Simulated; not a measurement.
# Run report: K4NCl4, geometry relaxation (part 1 of 4)

The run: geometry relaxation of K4NCl4 (slab, 18 atoms in the cell). Method and program: DFT PBE+D3(BJ), scalar-relativistic, plane waves, PAW, no spin polarisation.

The structure derives from an entry of the Crystallography Open Database. The input holds or restrains some coordinates. Forces given for the steps count only the free coordinates. It belongs to a series of runs on one base structure; here: 1 N2 a cell, upright, over a bridge K-K site.

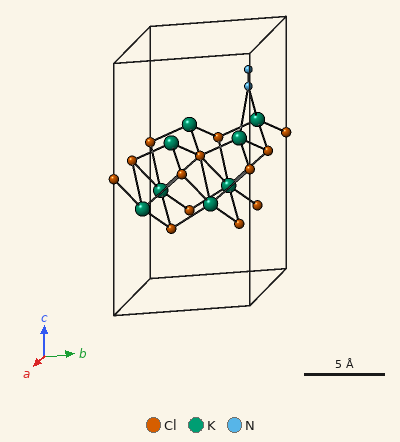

The starting structure (ball-and-stick view of the cell of the calculation, with the vacuum cut short, seen slightly off an axis). An atom can appear more than once, as a periodic image.

**Input file**
```yaml
crystal:
  lattice:
    - [8.8578477482, 0.0, 0.0]
    - [-4.4289238741, 7.6711211728, 0.0]
    - [0.0, 0.0, 24.5243018006]
  atoms:
    - { symbol: Cl, position: [0.1666666667, 0.3333333333, 0.3262070442] }
    - { symbol: Cl, position: [0.1666666667, 0.8333333333, 0.3262070442] }
    - { symbol: Cl, position: [0.6666666667, 0.3333333333, 0.3262070442] }
    - { symbol: Cl, position: [0.6666666667, 0.8333333333, 0.3262070442] }
    - { symbol: K, position: [0.3333333333, 0.1666666667, 0.3999339382] }
    - { symbol: K, position: [0.3333333333, 0.6666666667, 0.3999339382] }
    - { symbol: K, position: [0.8333333333, 0.1666666667, 0.3999339382] }
    - { symbol: K, position: [0.8333333333, 0.6666666667, 0.3999339382] }
    - { symbol: Cl, position: [0.5, 0.5, 0.5000603381] }
    - { symbol: Cl, position: [0.5, 0.0, 0.5000603381] }
    - { symbol: Cl, position: [0.0, 0.5, 0.5000603381] }
    - { symbol: Cl, position: [0.0, 0.0, 0.5000603381] }
    - { symbol: K, position: [0.6666666667, 0.3333333333, 0.5549516679] }
    - { symbol: K, position: [0.6666666667, 0.8333333333, 0.5549516679] }
    - { symbol: K, position: [0.1666666667, 0.3333333333, 0.5549516679] }
    - { symbol: K, position: [0.1666666667, 0.8333333333, 0.5549516679] }
    - { symbol: "N", position: [0.4166666667, 0.8333333333, 0.6683086157] }
    - { symbol: "N", position: [0.4166666667, 0.8333333333, 0.7131620843] }
basis:
  ecutwfc: 420
kpoints:
  mp_grid: { grid: [2, 2, 1] }
hamiltonian:
  xc: pbe
  dispersion: d3bj
scf:
  occupations: { method: gaussian, width: 0.05 }
output:
  forces: true
  eigenvalues: true
  write_density: true
  write_potential: true
  elf: true
  volumetric_format: npy
relax:
  adjacent_minimum: "off"
  f_tol: 0.04
  max_steps: 100
  constraints: [{ sites: [0, 1, 2, 3, 4, 5, 6, 7] }]
efield:
  axis: 3
  dipole_correction: true
  ramp_width: 0.04
```

Launched with:
```bash
dft run input.yaml --threads 4 --pin off --max-ram 12288MiB --backend cpu --events-out ev --progress --plain --runs-dir out
```

**What the program printed**
```
Engine: dft, x86_64-unknown-linux-gnu
Pseudopotentials: kind: paw
Pseudopotential: Cl, paw, valence charge 7, recommended cutoff 420 eV (normal), Cl.paw
Pseudopotential: K, paw, valence charge 9, recommended cutoff 420 eV (normal), K.paw
Pseudopotential: N, paw, valence charge 5, recommended cutoff 420 eV (normal), N.paw
Functional definition: PBE
  parameter kappa = 0.804
  parameter beta = 0.06672455060314922
  exchange = pbe_x(kappa = kappa, mu = beta*pi^2/3)
  correlation = pbe_c(beta = beta)
Crystal: 18 atoms, lattice volume = 1666.417 Å³
Basis set: ecut = 420 eV, 32607 PW (Γ), exchange–correlation on 120×120×360 points (8 copies of the dense FFT grid, shifted against one another)
Bands: 87, of which v1, the nominal top of the filled ones, is band 69 counted from 1 (68 counted from 0)
Symmetry: 2 space group operations
Space group: Cm (ITA 8), of the structure as read, at distance tolerance 1.2e-4 Å
k-points: 3 of 4
Non-local potential: Cl, projectors of the file, l = 0: 2, l = 1: 2, l = 2: 2
Non-local potential: K, projectors of the file, l = 0: 3, l = 1: 2, l = 2: 2
Non-local potential: N, projectors of the file, l = 0: 2, l = 1: 2, l = 2: 1
PAW form: soft (Blöchl's): semilocal exchange-correlation on the pseudo side does not see the compensation charge
PAW one-centre angular grid: Cl, 110 points (default); XC on 64 Gauss nodes
PAW one-centre angular grid: K, 110 points (default); XC on 64 Gauss nodes
PAW one-centre angular grid: N, 110 points (default); XC on 64 Gauss nodes
Initial density: superposition of atomic densities (neutral atoms: chi_scale 0, normalization atom), corrected by the library's trained network
Initial wavefunctions: pseudopotential atomic-orbital guess
Functional: x = pbe(κ = 0.804, μ = 0.2195149727645171), c = pbe(β = 0.06672455060314922)
SCF iter   1: F=—  HF=-21731.989979 eV  |F-HF|=—  |Δ(HF+E_count)|=         —  Δρ=5.03e-3  dr2=5.56e0  ethr=1.77e-3  p=1.652 e·Å  D=1.79e-1 V/Å  ΔV_dip=-4.40 eV  dr2_dipole=2.81e0  V_vac-E_F(+/−)=3.82/8.22 eV  ⟨swp⟩=10.7  Hψ=1469  notcnv=0  defer=22
efield: sawtooth ramp at fractional position 0.9997 (placed from the atoms, in the widest stretch of the axis that holds none; the zero of the levels goes with the place), width 0.0400; the density the first Hamiltonian is built on has a dipole p = 1.652 e·Å; the dipole correction subtracts the counter field D = 1.79e-1 V/Å, which shifts the + side's vacuum level by -4.40 eV against the − side's; the planar-averaged density in the ramp window peaks in size at 1.7e-6 e/Å³
preconditioner: auto → Resta (q_TF=auto, 1.801 Å⁻¹)  ε∞=1.7  [insulator: Δε(μ)=0.844 eV  Ē_g=11.616 eV  σ=0.050 eV  W_gap=1.00  n_scr=176 (ndim 8)  ℏωp=9.6 eV  f_vac=0.600  D(μ)=0.00/eV (n_scr^D=0)  ε∞_Penn≈1.7  vacuum switching on, ρ_ref=9.8e-3 e/Å³]
SCF iter   2: F=—  HF=-21783.678690 eV  |F-HF|=—  |Δ(HF+E_count)|=    5.17e1  Δρ=9.83e-2  dr2=3.07e3  ethr=1.77e-3  p=4.192 e·Å  D=4.55e-1 V/Å  ΔV_dip=-11.16 eV  dr2_dipole=2.38e3  V_vac-E_F(+/−)=-1.66/9.51 eV  ⟨swp⟩=8.3  Hψ=763  notcnv=0  defer=29  recentre
preconditioner: auto → LDOS  [insulator: Δε(μ)=0.139 eV  Ē_g=8.328 eV  σ=0.050 eV  W_gap=0.95  n_scr=176 (ndim 8)  ℏωp=8.4 eV  f_vac=0.621  D(μ)=2.42/eV (n_scr^D=2)  ε∞_Penn≈2.0  β→1.0]
SCF iter   3: F=—  HF=-21731.899991 eV  |F-HF|=—  |Δ(HF+E_count)|=    5.18e1  Δρ=4.63e-3  dr2=5.21e0  ethr=1.77e-3  p=1.668 e·Å  D=1.81e-1 V/Å  ΔV_dip=-4.44 eV  dr2_dipole=2.72e0  V_vac-E_F(+/−)=3.78/8.22 eV  ⟨swp⟩=4.0  Hψ=531  notcnv=0  defer=34
SCF iter   4: F=—  HF=-21731.697535 eV  |F-HF|=—  |Δ(HF+E_count)|=   2.02e-1  Δρ=4.58e-3  dr2=4.93e0  ethr=1.77e-3  p=1.708 e·Å  D=1.85e-1 V/Å  ΔV_dip=-4.55 eV  dr2_dipole=2.62e0  V_vac-E_F(+/−)=3.77/8.31 eV  ⟨swp⟩=1.0  Hψ=303  notcnv=0  defer=35
SCF iter   5: F=—  HF=-21731.198459 eV  |F-HF|=—  |Δ(HF+E_count)|=   4.99e-1  Δρ=3.76e-3  dr2=3.96e0  ethr=1.77e-3  p=1.844 e·Å  D=2.00e-1 V/Å  ΔV_dip=-4.91 eV  dr2_dipole=2.32e0  V_vac-E_F(+/−)=3.55/8.46 eV  ⟨swp⟩=2.0  Hψ=308  notcnv=0  defer=35
SCF iter   6: F=—  HF=-21732.406411 eV  |F-HF|=—  |Δ(HF+E_count)|=    1.21e0  Δρ=3.69e-2  dr2=1.69e2  ethr=1.77e-3  p=2.125 e·Å  D=2.31e-1 V/Å  ΔV_dip=-5.66 eV  dr2_dipole=7.60e1  V_vac-E_F(+/−)=2.96/8.62 eV  ⟨swp⟩=2.3  Hψ=341  notcnv=0  defer=36  recentre
SCF iter   7: F=—  HF=-21731.254884 eV  |F-HF|=—  |Δ(HF+E_count)|=    1.15e0  Δρ=1.36e-2  dr2=3.01e1  ethr=1.77e-3  p=2.082 e·Å  D=2.26e-1 V/Å  ΔV_dip=-5.55 eV  dr2_dipole=1.36e1  V_vac-E_F(+/−)=3.01/8.56 eV  ⟨swp⟩=4.0  Hψ=330  notcnv=0  defer=25
SCF iter   8: F=—  HF=-21731.101046 eV  |F-HF|=—  |Δ(HF+E_count)|=   1.54e-1  Δρ=3.34e-3  dr2=2.86e0  ethr=1.77e-3  p=1.902 e·Å  D=2.07e-1 V/Å  ΔV_dip=-5.06 eV  dr2_dipole=1.70e0  V_vac-E_F(+/−)=3.44/8.50 eV  ⟨swp⟩=2.3  Hψ=260  notcnv=0  defer=25
SCF iter   9: F=—  HF=-21731.163006 eV  |F-HF|=—  |Δ(HF+E_count)|=   6.20e-2  Δρ=6.91e-3  dr2=1.09e1  ethr=1.77e-3  p=2.184 e·Å  D=2.37e-1 V/Å  ΔV_dip=-5.81 eV  dr2_dipole=4.77e0  V_vac-E_F(+/−)=2.72/8.54 eV  ⟨swp⟩=2.0  Hψ=312  notcnv=0  defer=36  recentre
SCF iter  10: F=—  HF=-21731.013525 eV  |F-HF|=—  |Δ(HF+E_count)|=   1.49e-1  Δρ=6.11e-3  dr2=9.59e0  ethr=1.77e-3  p=2.287 e·Å  D=2.48e-1 V/Å  ΔV_dip=-6.09 eV  dr2_dipole=4.26e0  V_vac-E_F(+/−)=2.46/8.55 eV  ⟨swp⟩=2.7  Hψ=329  notcnv=0  defer=24
SCF iter  11: F=—  HF=-21730.972331 eV  |F-HF|=—  |Δ(HF+E_count)|=   4.12e-2  Δρ=2.78e-3  dr2=7.84e-1  ethr=1.77e-3  p=2.179 e·Å  D=2.37e-1 V/Å  ΔV_dip=-5.80 eV  dr2_dipole=3.67e-1  V_vac-E_F(+/−)=2.72/8.52 eV  ⟨swp⟩=2.0  Hψ=257  notcnv=0  defer=24
SCF iter  12: F=—  HF=-21730.950271 eV  |F-HF|=—  |Δ(HF+E_count)|=   2.21e-2  Δρ=2.68e-3  dr2=7.76e-1  ethr=5.68e-4  p=2.239 e·Å  D=2.43e-1 V/Å  ΔV_dip=-5.96 eV  dr2_dipole=3.43e-1  V_vac-E_F(+/−)=2.56/8.52 eV  ⟨swp⟩=2.0  Hψ=311  notcnv=0  defer=30
SCF iter  13: F=—  HF=-21730.955268 eV  |F-HF|=—  |Δ(HF+E_count)|=   5.00e-3  Δρ=2.73e-3  dr2=7.85e-1  ethr=5.62e-4  p=2.243 e·Å  D=2.44e-1 V/Å  ΔV_dip=-5.97 eV  dr2_dipole=3.52e-1  V_vac-E_F(+/−)=2.55/8.52 eV  ⟨swp⟩=1.7  Hψ=235  notcnv=0  defer=30
SCF iter  14: F=—  HF=-21730.908866 eV  |F-HF|=—  |Δ(HF+E_count)|=   4.64e-2  Δρ=2.55e-3  dr2=7.19e-1  ethr=5.62e-4  p=2.307 e·Å  D=2.50e-1 V/Å  ΔV_dip=-6.14 eV  dr2_dipole=3.16e-1  V_vac-E_F(+/−)=2.38/8.52 eV  ⟨swp⟩=1.7  Hψ=235  notcnv=0  defer=30
SCF iter  15: F=—  HF=-21730.882296 eV  |F-HF|=—  |Δ(HF+E_count)|=   2.66e-2  Δρ=2.45e-3  dr2=6.66e-1  ethr=5.21e-4  p=2.335 e·Å  D=2.54e-1 V/Å  ΔV_dip=-6.22 eV  dr2_dipole=2.95e-1  V_vac-E_F(+/−)=2.30/8.52 eV  ⟨swp⟩=1.3  Hψ=306  notcnv=0  defer=32
SCF iter  16: F=—  HF=-21730.862295 eV  |F-HF|=—  |Δ(HF+E_count)|=   2.00e-2  Δρ=1.74e-3  dr2=1.53e-1  ethr=4.83e-4  p=2.351 e·Å  D=2.55e-1 V/Å  ΔV_dip=-6.26 eV  dr2_dipole=1.31e-2  V_vac-E_F(+/−)=2.26/8.52 eV  ⟨swp⟩=1.7  Hψ=235  notcnv=0  defer=32
SCF iter  17: F=—  HF=-21730.928166 eV  |F-HF|=—  |Δ(HF+E_count)|=   6.59e-2  Δρ=5.84e-3  dr2=8.47e0  ethr=1.11e-4  p=2.383 e·Å  D=2.59e-1 V/Å  ΔV_dip=-6.35 eV  dr2_dipole=4.24e0  V_vac-E_F(+/−)=2.21/8.56 eV  ⟨swp⟩=2.0  Hψ=303  notcnv=0  defer=32  recentre
SCF iter  18: F=—  HF=-21730.865640 eV  |F-HF|=—  |Δ(HF+E_count)|=   6.25e-2  Δρ=2.22e-3  dr2=6.50e-1  ethr=1.11e-4  p=2.330 e·Å  D=2.53e-1 V/Å  ΔV_dip=-6.20 eV  dr2_dipole=3.02e-1  V_vac-E_F(+/−)=2.33/8.53 eV  ⟨swp⟩=2.3  Hψ=333  notcnv=0  defer=31
SCF iter  19: F=—  HF=-21730.847780 eV  |F-HF|=—  |Δ(HF+E_count)|=   1.79e-2  Δρ=1.98e-3  dr2=6.56e-1  ethr=1.11e-4  p=2.357 e·Å  D=2.56e-1 V/Å  ΔV_dip=-6.28 eV  dr2_dipole=3.04e-1  V_vac-E_F(+/−)=2.27/8.55 eV  ⟨swp⟩=2.0  Hψ=337  notcnv=0  defer=31
SCF iter  20: F=—  HF=-21730.870883 eV  |F-HF|=—  |Δ(HF+E_count)|=   2.31e-2  Δρ=2.28e-3  dr2=1.33e0  ethr=1.11e-4  p=2.307 e·Å  D=2.51e-1 V/Å  ΔV_dip=-6.14 eV  dr2_dipole=6.36e-1  V_vac-E_F(+/−)=2.40/8.54 eV  ⟨swp⟩=2.7  Hψ=417  notcnv=0  defer=33
SCF iter  21: F=—  HF=-21730.839432 eV  |F-HF|=—  |Δ(HF+E_count)|=   3.15e-2  Δρ=1.55e-3  dr2=4.52e-1  ethr=1.11e-4  p=2.325 e·Å  D=2.52e-1 V/Å  ΔV_dip=-6.19 eV  dr2_dipole=2.26e-1  V_vac-E_F(+/−)=2.34/8.54 eV  ⟨swp⟩=2.0  Hψ=333  notcnv=0  defer=33
SCF iter  22: F=—  HF=-21730.854896 eV  |F-HF|=—  |Δ(HF+E_count)|=   1.55e-2  Δρ=4.92e-3  dr2=2.20e0  ethr=1.11e-4  p=2.318 e·Å  D=2.52e-1 V/Å  ΔV_dip=-6.17 eV  dr2_dipole=8.65e-1  V_vac-E_F(+/−)=2.39/8.56 eV  ⟨swp⟩=2.0  Hψ=242  notcnv=0  defer=33  recentre
SCF iter  23: F=—  HF=-21730.842672 eV  |F-HF|=—  |Δ(HF+E_count)|=   1.22e-2  Δρ=1.83e-3  dr2=4.69e-1  ethr=1.11e-4  p=2.332 e·Å  D=2.53e-1 V/Å  ΔV_dip=-6.21 eV  dr2_dipole=2.27e-1  V_vac-E_F(+/−)=2.32/8.53 eV  ⟨swp⟩=2.3  Hψ=411  notcnv=0  defer=31
SCF iter  24: F=—  HF=-21730.836890 eV  |F-HF|=—  |Δ(HF+E_count)|=   5.78e-3  Δρ=1.32e-3  dr2=2.09e-1  ethr=1.11e-4  p=2.342 e·Å  D=2.54e-1 V/Å  ΔV_dip=-6.24 eV  dr2_dipole=9.66e-2  V_vac-E_F(+/−)=2.30/8.53 eV  ⟨swp⟩=1.0  Hψ=230  notcnv=0  defer=31
SCF iter  25: F=—  HF=-21730.832364 eV  |F-HF|=—  |Δ(HF+E_count)|=   4.53e-3  Δρ=3.59e-4  dr2=9.76e-3  ethr=1.11e-4  p=2.346 e·Å  D=2.55e-1 V/Å  ΔV_dip=-6.25 eV  dr2_dipole=3.56e-3  V_vac-E_F(+/−)=2.29/8.54 eV  ⟨swp⟩=1.0  Hψ=230  notcnv=0  defer=31
SCF iter  26: F=—  HF=-21730.832058 eV  |F-HF|=—  |Δ(HF+E_count)|=   3.06e-4  Δρ=9.58e-5  dr2=2.06e-3  ethr=7.07e-6  p=2.344 e·Å  D=2.54e-1 V/Å  ΔV_dip=-6.24 eV  dr2_dipole=1.11e-3  V_vac-E_F(+/−)=2.30/8.54 eV  ⟨swp⟩=1.7  Hψ=291  notcnv=0  defer=31
SCF iter  27: F=—  HF=-21730.832191 eV  |F-HF|=—  |Δ(HF+E_count)|=   1.33e-4  Δρ=3.24e-4  dr2=1.25e-2  ethr=1.50e-6  p=2.346 e·Å  D=2.55e-1 V/Å  ΔV_dip=-6.25 eV  dr2_dipole=5.63e-3  V_vac-E_F(+/−)=2.30/8.55 eV  ⟨swp⟩=1.3  Hψ=251  notcnv=0  defer=31  recentre
SCF iter  28: F=—  HF=-21730.832062 eV  |F-HF|=—  |Δ(HF+E_count)|=   1.29e-4  Δρ=8.07e-5  dr2=1.19e-3  ethr=1.50e-6  p=2.346 e·Å  D=2.55e-1 V/Å  ΔV_dip=-6.25 eV  dr2_dipole=6.20e-4  V_vac-E_F(+/−)=2.30/8.54 eV  ⟨swp⟩=1.7  Hψ=264  notcnv=0  defer=31
SCF iter  29: F=—  HF=-21730.832052 eV  |F-HF|=—  |Δ(HF+E_count)|=   1.03e-5  Δρ=2.85e-5  dr2=1.66e-4  ethr=8.65e-7  p=2.347 e·Å  D=2.55e-1 V/Å  ΔV_dip=-6.25 eV  dr2_dipole=8.44e-5  V_vac-E_F(+/−)=2.29/8.54 eV  ⟨swp⟩=1.3  Hψ=231  notcnv=0  defer=31
SCF iter  30: F=—  HF=-21730.832051 eV  |F-HF|=—  |Δ(HF+E_count)|=   1.67e-7  Δρ=4.82e-5  dr2=2.80e-4  ethr=1.20e-7  p=2.348 e·Å  D=2.55e-1 V/Å  ΔV_dip=-6.25 eV  dr2_dipole=1.27e-4  V_vac-E_F(+/−)=2.29/8.54 eV  ⟨swp⟩=1.7  Hψ=251  notcnv=0  defer=31
SCF iter  31: F=-21730.832015 eV  HF=-21730.832048 eV  |F-HF|=3.37e-5  |Δ(HF+E_count)|=   3.05e-6  Δρ=1.42e-5  dr2=2.39e-5  ethr=2.90e-8  p=2.348 e·Å  D=2.55e-1 V/Å  ΔV_dip=-6.25 eV  dr2_dipole=1.08e-5  V_vac-E_F(+/−)=2.29/8.54 eV  ⟨swp⟩=27.0  Hψ=2823  notcnv=0
SCF 1 converged in 31 iterations: F = -21730.832015 eV  dr2 = 2.39e-5
  greatest PAW one-centre occupation: 0.988 electrons in one spin orbital (limit 2), on the K atom at site 12 (counted from 0), in its partial waves of l = 0
relax step   1: F+E_penalty+E_count = -21730.83201471 eV  Δ(F+E_penalty+E_count) = +0.000e0 eV  max|allowed force component| = 2.013e0 eV/Å  Δτ_max = 0.0000 Å  (31 SCF iters, dr2 threshold 4.00e-5 eV, accepted)
Initial density: handed on by an earlier stage of this run
Initial wavefunctions: those handed on with the density
```

Run time: the PBE+D3(BJ) relaxation behind this (18 atoms in its input) needed 2.4 min (wall time) on 4 threads of Intel Xeon Platinum 8488C (Sapphire Rapids), with a peak memory of 2.6 GiB. The host was shared, so the time is rough. The program was a development build.
